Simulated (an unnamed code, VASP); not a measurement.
# Cross-check of CsI between VASP and the unnamed code

One calculation is typed for both programs; each brings its own data sets and cutoff. How far apart do they land?

Program: the unnamed code. Level of theory: plane waves, with VASP 6.6.1 beside it; band structure at HSE06, spin-orbit coupling. Results are calculated unless marked as measured.

### 1. Starting point

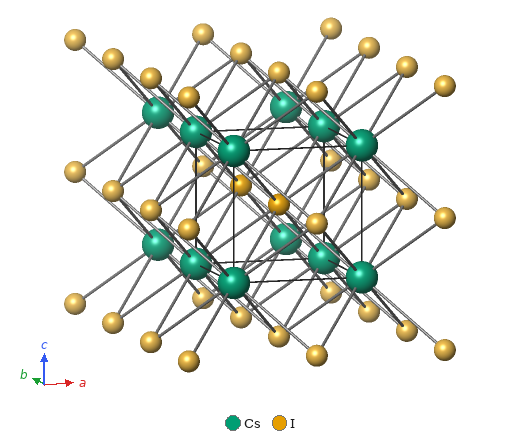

The starting structure, seen slightly off an axis (caesium teal, iodine orange). 1×2×1 cells are drawn. Some periodic images of atoms are drawn too.

Structure file:

```cif
data_structure
_symmetry_space_group_name_H-M 'P 1'
_symmetry_Int_Tables_number 1
_cell_length_a 4.5667
_cell_length_b 4.5667
_cell_length_c 4.5667
_cell_angle_alpha 90.000
_cell_angle_beta 90.000
_cell_angle_gamma 90.000
_cell_volume 95.24
loop_
_atom_site_label
_atom_site_type_symbol
_atom_site_fract_x
_atom_site_fract_y
_atom_site_fract_z
_atom_site_occupancy
Cs1 Cs 0.00000 0.00000 0.00000 1
I2 I 0.50000 0.50000 0.50000 1
```

### 2. VASP: band structure, HSE06, spin-orbit coupling

Levels along a path test the potential and the projectors away from the mesh points.

Lines of VASP's logs that name or quote its potential files are left out.

File INCAR:

```
SYSTEM = CsI
PREC = Accurate
ENCUT = 350
EDIFF = 1E-06
NELM = 100
ISMEAR = 0
SIGMA = 0.03
LREAL = .FALSE.
ALGO = Normal
LHFCALC = .TRUE.
AEXX = 0.25
GGA = PE
HFSCREEN = 0.2
LASPH = .TRUE.
LNONCOLLINEAR = .TRUE.
MAGMOM = 0 0 0 0 0 0
NBANDS = 28
GGA_COMPAT = .FALSE.
LSORBIT = .TRUE.
PRECFOCK = Fast
LORBIT = 11
LWAVE = .FALSE.
LCHARG = .FALSE.
KPAR = 2
```

File POSCAR:

```
CsI
1.0
    4.5667000000      0.0000000000      0.0000000000
    0.0000000000      4.5667000000      0.0000000000
    0.0000000000      0.0000000000      4.5667000000
Cs I
1 1
Direct
    0.0000000000      0.0000000000      0.0000000000
    0.5000000000      0.5000000000      0.5000000000
```

File KPOINTS:

```
Automatic mesh
0
Gamma
3 3 3
0 0 0
```

File KPOINTS_OPT:

```
Line mode
10
Line-mode
Reciprocal
  0.00000000   0.00000000   0.00000000 GAMMA
  0.00000000   0.50000000   0.00000000 X

  0.00000000   0.50000000   0.00000000 X
  0.50000000   0.50000000   0.00000000 M

  0.50000000   0.50000000   0.00000000 M
  0.00000000   0.00000000   0.00000000 GAMMA

  0.00000000   0.00000000   0.00000000 GAMMA
  0.50000000   0.50000000   0.50000000 R

  0.50000000   0.50000000   0.50000000 R
  0.00000000   0.50000000   0.00000000 X

  0.50000000   0.50000000   0.00000000 M
  0.50000000   0.50000000   0.50000000 R
```

Potentials, in the order of the species: Cs_sv and I (PBE family, release 64).

Command:

```sh
mpirun -np 4 vasp_ncl
```

Numbers of over 12 decimals in the logs are rounded to 6 here.

The program printed:

```text
[banner, memory and clock lines left out]
running    4 mpi-ranks, on    1 nodes
 distrk:  each k-point on    2 cores,    2 groups
 distr:  one band on    1 cores,    2 groups

 POSCAR found type information on POSCAR CsI
 POSCAR found :  2 types and       2 ions
 LDA part: xc-table for (Slater+PW92), standard interpolation
 found WAVECAR, reading the header
 POSCAR, INCAR and KPOINTS ok, starting setup
 FFT: planning ... GRIDC
 FFT: planning ... GRID_SOFT
 FFT: planning ... GRID
 reading WAVECAR
 the WAVECAR file was read successfully
 initial charge from wavefunction
 entering main loop
       N       E                     dE             d eps       ncg     rms          rms(c)
DAV:   1    -0.657253332315E+01   -0.65725E+01   -0.87129E-01   224   0.686E+00    0.442E+00
DAV:   2    -0.658089451011E+01   -0.83612E-02   -0.21105E-02   252   0.854E-01    0.292E+00
DAV:   3    -0.657923676622E+01    0.16577E-02   -0.78520E-04   248   0.192E-01    0.176E+00
DAV:   4    -0.657867846807E+01    0.55830E-03   -0.35259E-04   260   0.122E-01    0.105E+00
DAV:   5    -0.657852851949E+01    0.14995E-03   -0.11456E-04   288   0.726E-02    0.626E-01
DAV:   6    -0.657849185033E+01    0.36669E-04   -0.32248E-05   268   0.426E-02    0.369E-01
DAV:   7    -0.657848865670E+01    0.31936E-05   -0.11968E-05   284   0.269E-02    0.216E-01
DAV:   8    -0.657849185510E+01   -0.31984E-05   -0.49899E-06   260   0.176E-02    0.126E-01
DAV:   9    -0.657849560020E+01   -0.37451E-05   -0.23610E-06   244   0.119E-02    0.720E-02
DAV:  10    -0.657849828847E+01   -0.26883E-05   -0.10334E-06   224   0.806E-03    0.414E-02
DAV:  11    -0.657849997057E+01   -0.16821E-05   -0.62699E-07   180   0.631E-03    0.235E-02
DAV:  12    -0.657850094945E+01   -0.97888E-06   -0.25938E-07   156   0.426E-03
   1 F= -.65785009E+01 E0= -.65785009E+01  d E =-.557989E-16  mag=     0.0000    -0.0000     0.0000
 Start KPOINTS_OPT (optional k-point list driver)
k-point batch [1-4\60]
       N       E                     dE             ncg
DAV:   1    -0.398212644432E+02   -0.88932E+02      224
DAV:   2    -0.392002736556E+03   -0.35218E+03      264
DAV:   3    -0.445378475028E+03   -0.53376E+02      256
DAV:   4    -0.446680112473E+03   -0.13016E+01      288
DAV:   5    -0.446697587787E+03   -0.17475E-01      264
DAV:   6    -0.446697927092E+03   -0.33930E-03      280
DAV:   7    -0.446697936531E+03   -0.94392E-05      256
DAV:   8    -0.446697936894E+03   -0.36341E-06      192
[...]
k-point batch [57-60\60]
       N       E                     dE             ncg
DAV:   1    -0.162607170519E+03   -0.18877E+04      224
DAV:   2    -0.445973719596E+03   -0.28337E+03      288
DAV:   3    -0.476793667292E+03   -0.30820E+02      256
DAV:   4    -0.477488690143E+03   -0.69502E+00      312
DAV:   5    -0.477494544206E+03   -0.58541E-02      268
DAV:   6    -0.477494600593E+03   -0.56388E-04      308
DAV:   7    -0.477494601649E+03   -0.10556E-05      216
DAV:   8    -0.477494601679E+03   -0.30571E-07      200
```

Parts of OUTCAR (step 2):

```text
ion  position               nearest neighbor table
   1  0.000  0.000  0.000-
   2  0.500  0.500  0.500-

  LATTYP: Found a simple cubic cell.
 ALAT       =     4.5667000000

 Subroutine GETGRP returns: Found 48 space group operations
 (whereof 48 operations were pure point group operations)

The static configuration has the point symmetry O_h .

 Found      4 irreducible k-points:

   k-points           NKPTS =      4   k-points in BZ     NKDIM =     27   number of bands    NBANDS=     28

   dimension x,y,z NGX =    28 NGY =   28 NGZ =   28
   dimension x,y,z NGXF=    56 NGYF=   56 NGZF=   56

   ENCUT  =  350.0 eV  25.72 Ry    5.07 a.u.   6.97  6.97  6.97*2*pi/ulx,y,z

   NELECT =      16.0000    total number of electrons

 k-points in reciprocal lattice and weights: Automatic mesh
   0.00000000  0.00000000  0.00000000       0.037
   0.33333333  0.00000000  0.00000000       0.222
   0.33333333  0.33333333  0.00000000       0.444
   0.33333333  0.33333333  0.33333333       0.296

  exchange ACFDT corr.  =         0.00000000  see jH, gK, PRB 81, 115126

 average (electrostatic) potential at core
       1 -44.4077       2 -89.3969

 E-fermi :   0.5194

 k-point     1 :       0.0000    0.0000    0.0000
  band No.  band energies     occupation
    ...
     12      -0.7097      1.00000
     13       0.3530      1.00000
     14       0.3530      1.00000
     15       0.3530      1.00000
     16       0.3530      1.00000
     17       4.9941      0.00000
     18       4.9941      0.00000
     19       5.2712      0.00000
     20       5.2712      0.00000
     21       5.2712      0.00000
    ...

 k-point     2 :       0.3333    0.0000    0.0000
  band No.  band energies     occupation
    ...
     12      -1.4100      1.00000
     13      -0.2838      1.00000
     14      -0.2838      1.00000
     15       0.2157      1.00000
     16       0.2157      1.00000
     17       5.9420      0.00000
     18       5.9420      0.00000
     19       6.7663      0.00000
     20       6.7663      0.00000
     21       7.2957      0.00000
    ...

 k-point     3 :       0.3333    0.3333    0.0000
  band No.  band energies     occupation
    ...
     12      -1.2520      1.00000
     13      -0.5562      1.00000
     14      -0.5562      1.00000
     15       0.1475      1.00000
     16       0.1475      1.00000
     17       5.9189      0.00000
     18       5.9189      0.00000
     19       6.4852      0.00000
     20       6.4852      0.00000
     21       7.6268      0.00000
    ...

  energy-cutoff  :      350.00
  volume of cell :       95.24
      direct lattice vectors                 reciprocal lattice vectors
     4.566700000  0.000000000  0.000000000     0.218976504  0.000000000  0.000000000
     0.000000000  4.566700000  0.000000000     0.000000000  0.218976504  0.000000000
     0.000000000  0.000000000  4.566700000     0.000000000  0.000000000  0.218976504

 POSITION                                       TOTAL-FORCE (eV/Angst)
 -----------------------------------------------------------------------------------
      0.00000      0.00000      0.00000         0.000000      0.000000      0.000000
      2.28335      2.28335      2.28335         0.000000      0.000000      0.000000
 -----------------------------------------------------------------------------------
    total drift:                                0.000000      0.000000      0.000000

  FREE ENERGIE OF THE ION-ELECTRON SYSTEM (eV)
  ---------------------------------------------------
  free  energy   TOTEN  =        -6.5785009494 eV

  energy  without entropy=       -6.5785009494  energy(sigma->0) =       -6.57850095

 Spin-Orbit-Coupling matrix elements
 Ion:    1  E_soc:     -0.3160084
 Ion:    2  E_soc:     -0.2394958

 total charge
# of ion       s       p       d       tot
------------------------------------------
    1        2.149   4.739   0.025   6.913
    2        1.493   2.928   0.002   4.422
--------------------------------------------------
tot          3.642   7.667   0.026  11.335

 magnetization (x)
# of ion       s       p       d       tot
------------------------------------------
    1       -0.000  -0.000   0.000  -0.000
    2       -0.000   0.000   0.000  -0.000
--------------------------------------------------
tot         -0.000  -0.000   0.000  -0.000

 magnetization (y)
# of ion       s       p       d       tot
------------------------------------------
    1        0.000   0.000   0.000   0.000
    2        0.000  -0.000  -0.000  -0.000
--------------------------------------------------
tot          0.000  -0.000  -0.000  -0.000

 magnetization (z)
# of ion       s       p       d       tot
------------------------------------------
    1        0.000  -0.000   0.000  -0.000
    2        0.000   0.000   0.000   0.000
--------------------------------------------------
tot          0.000  -0.000   0.000  -0.000

[... 1 further part left out ...]
```

[end of part 1 of 2]

[Lines on the potential files, build, host, timing and source positions are cut from VASP's logs without a mark.]

[Logs are printed without paths, hosts, clocks, repeated set-up lines and the standing remarks that a program may print on its own settings, such as how far it seeks lower states.]

[Hosts, paths, dates, database ids (printed as entryN), source tags and the programs' standing remarks are cut or masked in the printed files.]
